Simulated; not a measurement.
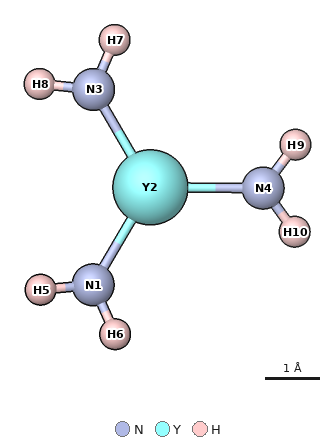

*The structure as given in the input (ball-and-stick view, seen on its broad side; atoms are numbered from 1 in the order of the input). Sticks mark near contacts.*

Bond lengths as drawn: H–N 1.02 Å and N–Y 2.11 Å.

## YN3H6: geometry relaxation

The run: geometry relaxation of YN3H6, SMILES [NH2][Y]([NH2])[NH2]. Method and program: RKS PBE0-D4/def2-TZVP.

The geometry: GFN2-xTB start. Figures and captions count atoms from 1; the log counts them from 0 in places.

What the program printed
```
Functional definition: PBE0
  name "PBE0"
  cite "Adamo & Barone, J. Chem. Phys. 110, 6158 (1999) doi:10.1063/1.478522"
  cite "Perdew, Burke & Ernzerhof, Phys. Rev. Lett. 77, 3865 (1996) doi:10.1103/PhysRevLett.77.3865"
  parent pbe
  parameter a = 0.25
  parameter kappa = 0.804
  parameter beta = 0.06672455060314922
  exchange = (1 - a)*pbe_x(kappa = kappa, mu = beta*pi^2/3) + a*exact_x
  correlation = pbe_c(beta = beta)
1111 factors; their error is unknown
mean field evaluation 1: about -5585.6598 eV, gradient 1.1e2 eV
mean field evaluation 2: about -5528.2050 eV, gradient 1.8e2 eV
mean field evaluation 4: about -5609.6661 eV, gradient 7.3e0 eV
mean field evaluation 8: about -5609.8290 eV, gradient 3.2e-1 eV
mean field evaluation 16: about -5609.8291 eV, gradient 5.4e-5 eV
mean field -5609.82913097 eV, -206.1574180844 hartree, gradient 5.4e-5 eV, S^2 0.000000; 0 other end points of the search recorded, 0 dependent functions left out
the calculation of the forces begins
reference -5609.82918279 eV, -206.1574199887 hartree; 19, 19 occupied and 150, 150 virtual orbitals, 1111 factors
relax step   1: F+E_penalty+E_count = -5609.95889569 eV  Δ(F+E_penalty+E_count) = +0.000e0 eV  max|allowed force component| = 8.593e-1 eV/Å  Δτ_max = 0.0000 Å  (27 SCF iters, accepted)
these checks for a lower state are left out or cut short: starts, cluster_reference, orbital_swaps, neighbouring_geometries, increment
1111 factors; their error is unknown
mean field -5609.74956303 eV, -206.1544940165 hartree, gradient 1.4e-5 eV, S^2 0.000000; 0 other end points of the search recorded, 0 dependent functions left out
the calculation of the forces begins
reference -5609.74961473 eV, -206.1544959164 hartree; 19, 19 occupied and 150, 150 virtual orbitals, 1111 factors
relax step   2: F+E_penalty+E_count = -5609.87612425 eV  Δ(F+E_penalty+E_count) = +8.277e-2 eV  max|allowed force component| = 1.514e0 eV/Å  Δτ_max = 0.1929 Å  (35 SCF iters, rejected (line search))
these checks for a lower state are left out or cut short: starts, cluster_reference, orbital_swaps, neighbouring_geometries, increment
1111 factors; their error is unknown
mean field -5609.92088088 eV, -206.1607898312 hartree, gradient 1.6e-5 eV, S^2 0.000000; 0 other end points of the search recorded, 0 dependent functions left out
the calculation of the forces begins
reference -5609.92093274 eV, -206.1607917373 hartree; 19, 19 occupied and 150, 150 virtual orbitals, 1111 factors
relax step   3: F+E_penalty+E_count = -5610.04863618 eV  Δ(F+E_penalty+E_count) = -8.974e-2 eV  max|allowed force component| = 6.407e-2 eV/Å  Δτ_max = 0.0964 Å  (30 SCF iters, accepted)
these checks for a lower state are left out or cut short: starts, cluster_reference, orbital_swaps, neighbouring_geometries, increment
1111 factors; their error is unknown
mean field evaluation 32: about -5609.8910 eV, gradient 1.7e0 eV
mean field -5609.92220547 eV, -206.1608385090 hartree, gradient 1.3e-5 eV, S^2 0.000000; 0 other end points of the search recorded, 0 dependent functions left out
the calculation of the forces begins
reference -5609.92225733 eV, -206.1608404148 hartree; 19, 19 occupied and 150, 150 virtual orbitals, 1111 factors
relax step   4: F+E_penalty+E_count = -5610.04985970 eV  Δ(F+E_penalty+E_count) = -1.224e-3 eV  max|allowed force component| = 3.590e-3 eV/Å  Δτ_max = 0.0360 Å  (30 SCF iters, accepted)
these checks for a lower state are left out or cut short: starts, cluster_reference, orbital_swaps, neighbouring_geometries, increment
1111 factors; their error is unknown
mean field -5609.92229278 eV, -206.1608417176 hartree, gradient 1.3e-5 eV, S^2 0.000000; 0 other end points of the search recorded, 0 dependent functions left out
the calculation of the forces begins
reference -5609.92234463 eV, -206.1608436234 hartree; 19, 19 occupied and 150, 150 virtual orbitals, 1111 factors
relax step   5: F+E_penalty+E_count = -5610.04994307 eV  Δ(F+E_penalty+E_count) = -8.337e-5 eV  max|allowed force component| = 1.372e-2 eV/Å  Δτ_max = 0.0161 Å  (31 SCF iters, accepted)
these checks for a lower state are left out or cut short: starts, cluster_reference, orbital_swaps, neighbouring_geometries, increment
1111 factors; their error is unknown
mean field -5609.92230637 eV, -206.1608422173 hartree, gradient 1.3e-5 eV, S^2 0.000000; 0 other end points of the search recorded, 0 dependent functions left out
the calculation of the forces begins
reference -5609.92235823 eV, -206.1608441230 hartree; 19, 19 occupied and 150, 150 virtual orbitals, 1111 factors
relax step   6: F+E_penalty+E_count = -5610.04996871 eV  Δ(F+E_penalty+E_count) = -2.564e-5 eV  max|allowed force component| = 2.950e-3 eV/Å  Δτ_max = 0.0031 Å  (32 SCF iters, accepted)
1111 factors; their error is unknown
mean field evaluation 64: about -5609.9223 eV, gradient 3.7e-2 eV
```

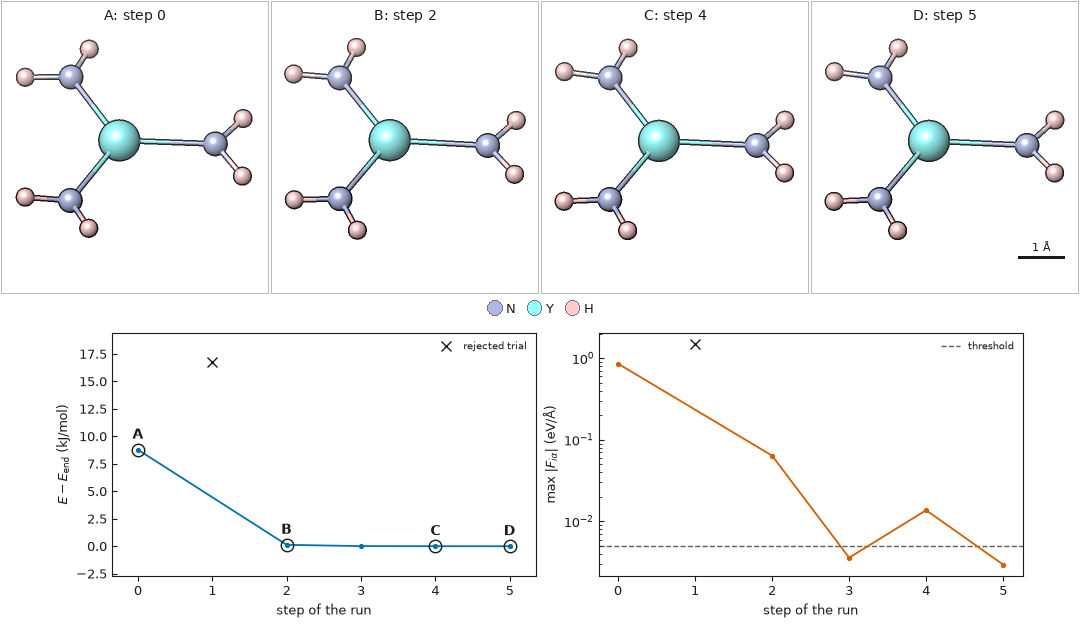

*Frames of the relaxation (ball-and-stick view, seen at a tilt) above the curves, on which the letters mark them (the first geometry is step 0 here and step 1 in the log).*

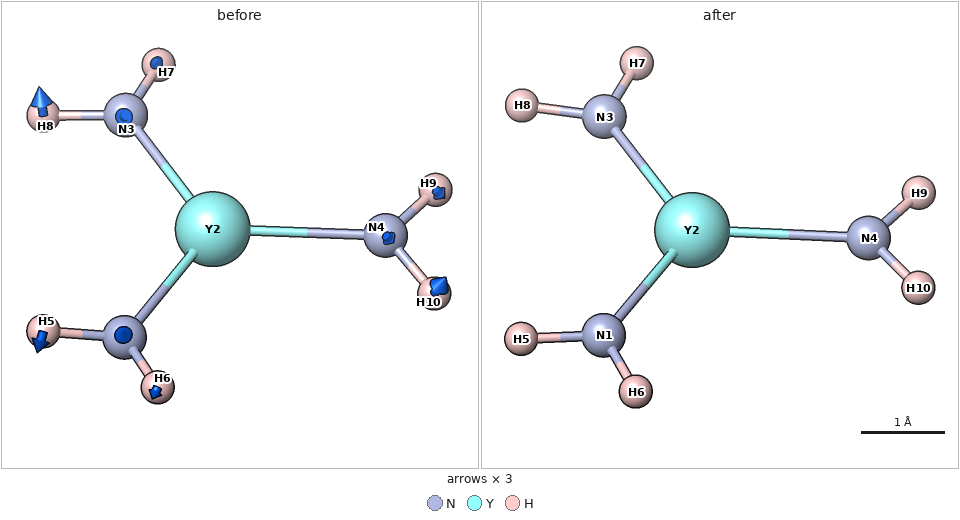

*Before (left) and after (right) the relaxation, at one scale (ball-and-stick view, seen at a tilt). The blue arrows give the displacements, magnified 3 times.*

Over 5 geometry steps the energy falls by 8.79 kJ/mol. Largest force component: 0.86 eV/Å at the start, 0.0029 eV/Å at the end. The line search rejected the trial step at point 1 (counted from 0) and went back. The atom that moves furthest after the best rigid fit is H8 (0.13 Å). By element the largest moves are H 0.13 Å, N 0.09 Å, Y 0.02 Å. Among the contacts that change: N1–Y2 2.114 → 2.153 Å. (Atoms are counted from 1 in the order of the input.)

```
mean field -5609.92230637 eV, -206.1608422173 hartree, gradient 5.0e-5 eV, S^2 0.000000; 1 other end points of the search recorded, 0 dependent functions left out
the calculation of the forces begins
reference -5609.92235823 eV, -206.1608441230 hartree; 19, 19 occupied and 150, 150 virtual orbitals, 1111 factors
Total energy: -5610.05002057 eV, -206.1655356274 hartree
Atom 0 at    -1.676294     0.898828    -1.008852 Å, force    -0.002950     0.000611    -0.001725 eV/Å
Atom 1 at    -0.000553    -0.000447     0.001284 Å, force     0.000824     0.000888     0.000224 eV/Å
Atom 2 at     0.514646    -2.054758    -0.387777 Å, force     0.000315    -0.002846    -0.000870 eV/Å
Atom 3 at     1.161809     1.155742     1.397504 Å, force    -0.001225     0.000532    -0.000752 eV/Å
Atom 4 at    -2.291778     0.457522    -1.682459 Å, force     0.001128    -0.001343     0.000336 eV/Å
Atom 5 at    -2.011545     1.850069    -0.908767 Å, force     0.001397     0.000612     0.001402 eV/Å
Atom 6 at     1.276320    -2.582543     0.022802 Å, force    -0.000161     0.001410     0.000630 eV/Å
Atom 7 at     0.044695    -2.692365    -1.020167 Å, force    -0.000349     0.000482    -0.000095 eV/Å
Atom 8 at     1.967044     0.843763     1.928052 Å, force     0.000430    -0.000086     0.000523 eV/Å
Atom 9 at     1.015646     2.124179     1.658379 Å, force     0.000592    -0.000261     0.000326 eV/Å
Dipole moment:    -0.000741    -0.000341     0.000559 e Å
```

Trajectory as extended XYZ (Å, eV, eV/Å), 6 frames, from step=1 to step=6
```
10
Properties=species:S:1:pos:R:3:forces:R:3 step=1 energy=-5609.95890
N    -1.6894    0.8520   -0.9353   -0.4368   0.4444  -0.5647
Y     0.0120    0.0075   -0.0067   -0.0406  -0.0039  -0.0939
N     0.5383   -1.9919   -0.4387    0.0521  -0.8593   0.0689
N     1.1664    1.1527    1.3367    0.3978   0.3735   0.7052
H    -2.2011    0.4438   -1.7133   -0.0588   0.0540   0.1613
H    -1.9557    1.8334   -0.9081   -0.0853  -0.1626   0.0346
H     1.2711   -2.5303    0.0156   -0.0369   0.0234  -0.1440
H    -0.0444   -2.6675   -0.9269    0.1666   0.0654  -0.0302
H     1.9730    0.8325    1.8669   -0.0697   0.1077  -0.0760
H     0.9299    2.0677    1.7097    0.1116  -0.0426  -0.0612
10
Properties=species:S:1:pos:R:3:forces:R:3 step=2 energy=-5609.87612 accepted=F
N    -1.6459    0.9247   -1.0597   -0.9942   0.1100  -0.3093
Y    -0.0043   -0.0024    0.0229   -0.1148  -0.0413   0.0476
N     0.4709   -2.0927   -0.3157   -0.0004  -1.3259  -1.3940
N     1.1302    1.1378    1.4782    0.2738   1.4446   0.0858
H    -2.3268    0.4554   -1.6917    0.7940   0.3840   0.5890
H    -2.0599    1.8600   -0.9129    0.4487  -0.6471  -0.0818
H     1.3046   -2.6238   -0.0204   -0.5706   0.4440  -0.0035
H     0.0633   -2.7168   -1.0791    0.5447   1.1946   1.3901
H     2.0105    0.8818    1.9303   -0.3441  -0.0491  -0.0911
H     1.0574    2.1760    1.6481   -0.0371  -1.5137  -0.2328
10
Properties=species:S:1:pos:R:3:forces:R:3 step=3 energy=-5610.04864
N    -1.6611    0.8859   -1.0006   -0.0448   0.0280  -0.0493
Y     0.0208    0.0025    0.0040    0.0003   0.0020   0.0070
N     0.5080   -2.0546   -0.3983    0.0118  -0.0641   0.0012
N     1.1669    1.1700    1.4051    0.0086   0.0358   0.0253
H    -2.2607    0.4371   -1.6842    0.0043   0.0002   0.0184
H    -2.0084    1.8336   -0.9085    0.0014  -0.0001   0.0097
H     1.2684   -2.6046   -0.0145   -0.0185   0.0143  -0.0077
H    -0.0049   -2.6799   -1.0111    0.0304   0.0244   0.0136
H     1.9801    0.8771    1.9349   -0.0162   0.0117  -0.0034
H     0.9909    2.1329    1.6734    0.0228  -0.0521  -0.0149
10
Properties=species:S:1:pos:R:3:forces:R:3 step=4 energy=-5610.04986
N    -1.6709    0.8951   -1.0075   -0.0010   0.0016  -0.0007
Y     0.0070    0.0007    0.0021   -0.0009  -0.0006   0.0006
N     0.5122   -2.0557   -0.3906    0.0011   0.0029   0.0021
N     1.1640    1.1608    1.4006   -0.0017  -0.0036  -0.0029
H    -2.2826    0.4496   -1.6818   -0.0016   0.0009   0.0007
H    -2.0114    1.8445   -0.9082   -0.0001   0.0007   0.0001
H     1.2726   -2.5920    0.0108    0.0005   0.0008   0.0025
H     0.0293   -2.6869   -1.0199    0.0028  -0.0006  -0.0013
H     1.9708    0.8558    1.9328   -0.0008  -0.0018   0.0001
H     1.0090    2.1279    1.6616    0.0017  -0.0004  -0.0012
10
Properties=species:S:1:pos:R:3:forces:R:3 step=5 energy=-5610.04994
N    -1.6775    0.8980   -1.0074    0.0137   0.0008   0.0023
Y    -0.0005   -0.0006    0.0021   -0.0040  -0.0030   0.0018
N     0.5141   -2.0553   -0.3870   -0.0017   0.0069  -0.0050
N     1.1613    1.1556    1.3987    0.0040  -0.0053  -0.0059
H    -2.2906    0.4565   -1.6828   -0.0057   0.0011  -0.0010
H    -2.0110    1.8501   -0.9092   -0.0031  -0.0033  -0.0006
H     1.2754   -2.5843    0.0225    0.0008  -0.0013   0.0018
H     0.0448   -2.6903   -1.0225    0.0000  -0.0023   0.0020
H     1.9675    0.8454    1.9288    0.0004  -0.0043   0.0010
H     1.0164    2.1248    1.6568   -0.0044   0.0108   0.0036
10
Properties=species:S:1:pos:R:3:forces:R:3 step=6 energy=-5610.04997
N    -1.6763    0.8988   -1.0089   -0.0029   0.0006  -0.0017
Y    -0.0006   -0.0004    0.0013    0.0008   0.0009   0.0002
N     0.5146   -2.0548   -0.3878    0.0003  -0.0028  -0.0009
N     1.1618    1.1557    1.3975   -0.0012   0.0005  -0.0008
H    -2.2918    0.4575   -1.6825    0.0011  -0.0013   0.0003
H    -2.0115    1.8501   -0.9088    0.0014   0.0006   0.0014
H     1.2763   -2.5825    0.0228   -0.0002   0.0014   0.0006
H     0.0447   -2.6924   -1.0202   -0.0003   0.0005  -0.0001
H     1.9670    0.8438    1.9281    0.0004  -0.0001   0.0005
H     1.0156    2.1242    1.6584    0.0006  -0.0003   0.0003
```

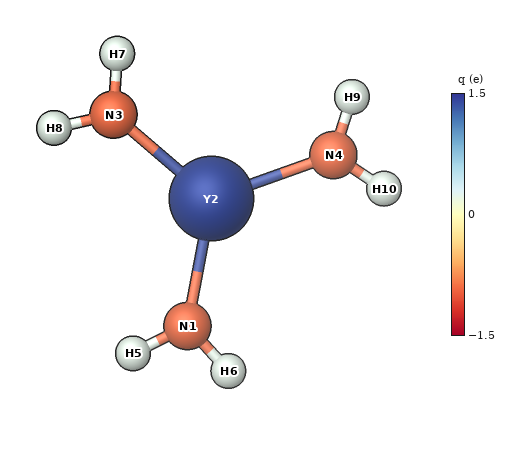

*Mulliken charges, as the colour of each atom (ball-and-stick view, seen on its broad side; atoms are numbered from 1 in the order of the input).*

By element: N −0.91, Y +1.39 and H +0.22 e.

This output came from the following input.

Input
```yaml
crystal:
  periodic: [false, false, false]
  atoms:
    - {symbol: N, position_ang: [-1.689440, 0.852030, -0.935250]}
    - {symbol: Y, position_ang: [0.012010, 0.007510, -0.006670]}
    - {symbol: N, position_ang: [0.538250, -1.991890, -0.438690]}
    - {symbol: N, position_ang: [1.166400, 1.152700, 1.336710]}
    - {symbol: H, position_ang: [-2.201140, 0.443800, -1.713330]}
    - {symbol: H, position_ang: [-1.955670, 1.833410, -0.908060]}
    - {symbol: H, position_ang: [1.271060, -2.530260, 0.015620]}
    - {symbol: H, position_ang: [-0.044440, -2.667480, -0.926870]}
    - {symbol: H, position_ang: [1.973020, 0.832480, 1.866870]}
    - {symbol: H, position_ang: [0.929940, 2.067690, 1.709670]}
basis:
  gaussian: {orbitals: def2-TZVP}
hamiltonian: {xc: pbe0, dispersion: d4}
relax: {f_tol: 0.005, max_steps: 150}
```

Run as:
```bash
dft run in.yaml --threads 4 --pin off --events-out ev --progress --plain --max-ram 10444MiB
```

Key numbers

| quantity | value |
| --- | --- |
| outcome | converged |
| total energy | −5610.0500 eV |
| mean-field energy | −5609.9224 eV |
| dispersion energy | −0.1277 eV |
| SCF solution under orbital rotations | stable |
| largest force (length of the vector) at the end | 0.003 eV/Å |
| dipole moment | 0.00 D |
| hardware | 4 threads of Arm Neoverse V1, 23 GiB of memory available, shared host |
| wall time | 15 s (CPU time 54 s) |
| peak memory | 0.36 GiB |
